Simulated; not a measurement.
# RbBr: vibrational heat capacity

RbBr (space group Pm3̄m, No. 221), with a = 3.968 Å. The phonons behind the curve were computed with LDA from force constants that density-functional perturbation theory gave on 4 × 4 × 4 wavevectors (a plane-wave cutoff of 420 eV and 8 × 8 × 8 k-points), at the computed lattice constants.

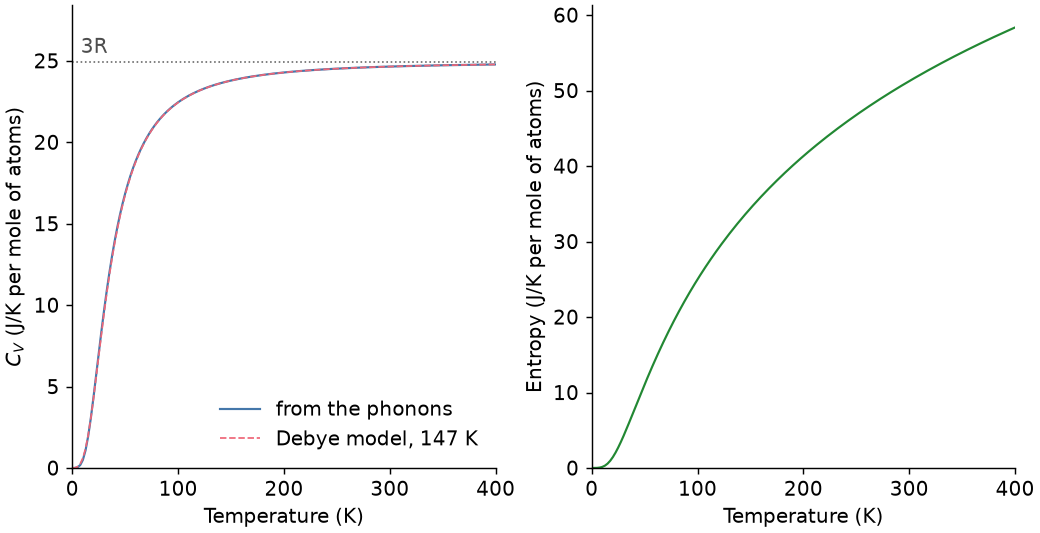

At 300 K the heat capacity is 24.6 J/K per mole of atoms, 99 % of the classical 3R = 24.9. It passes half of the classical value at 36 K. The highest phonon frequency is 130 cm⁻¹, which corresponds to 187 K: far below that temperature the stiffest modes are hardly excited. The dashed line is a Debye model with 147 K, taken from the second moment of the spectrum. It departs most near 30 K, where it is 0.2 J/K lower than the sum over the computed modes. The vibrational entropy at 300 K is 51.2 J/K per mole of atoms. The calculation is harmonic and at constant volume, so a measured heat capacity at constant pressure lies somewhat higher at high temperature.

RbBr normally takes another structure (Fm3̄m).

Measured cost: 3 min on 2 threads of Arm Neoverse V2, shared host (DFPT phonons, LDA, RbBr, 2 atoms, k-mesh 8×8×8, cutoff 420 eV, q-mesh 4×4×4).
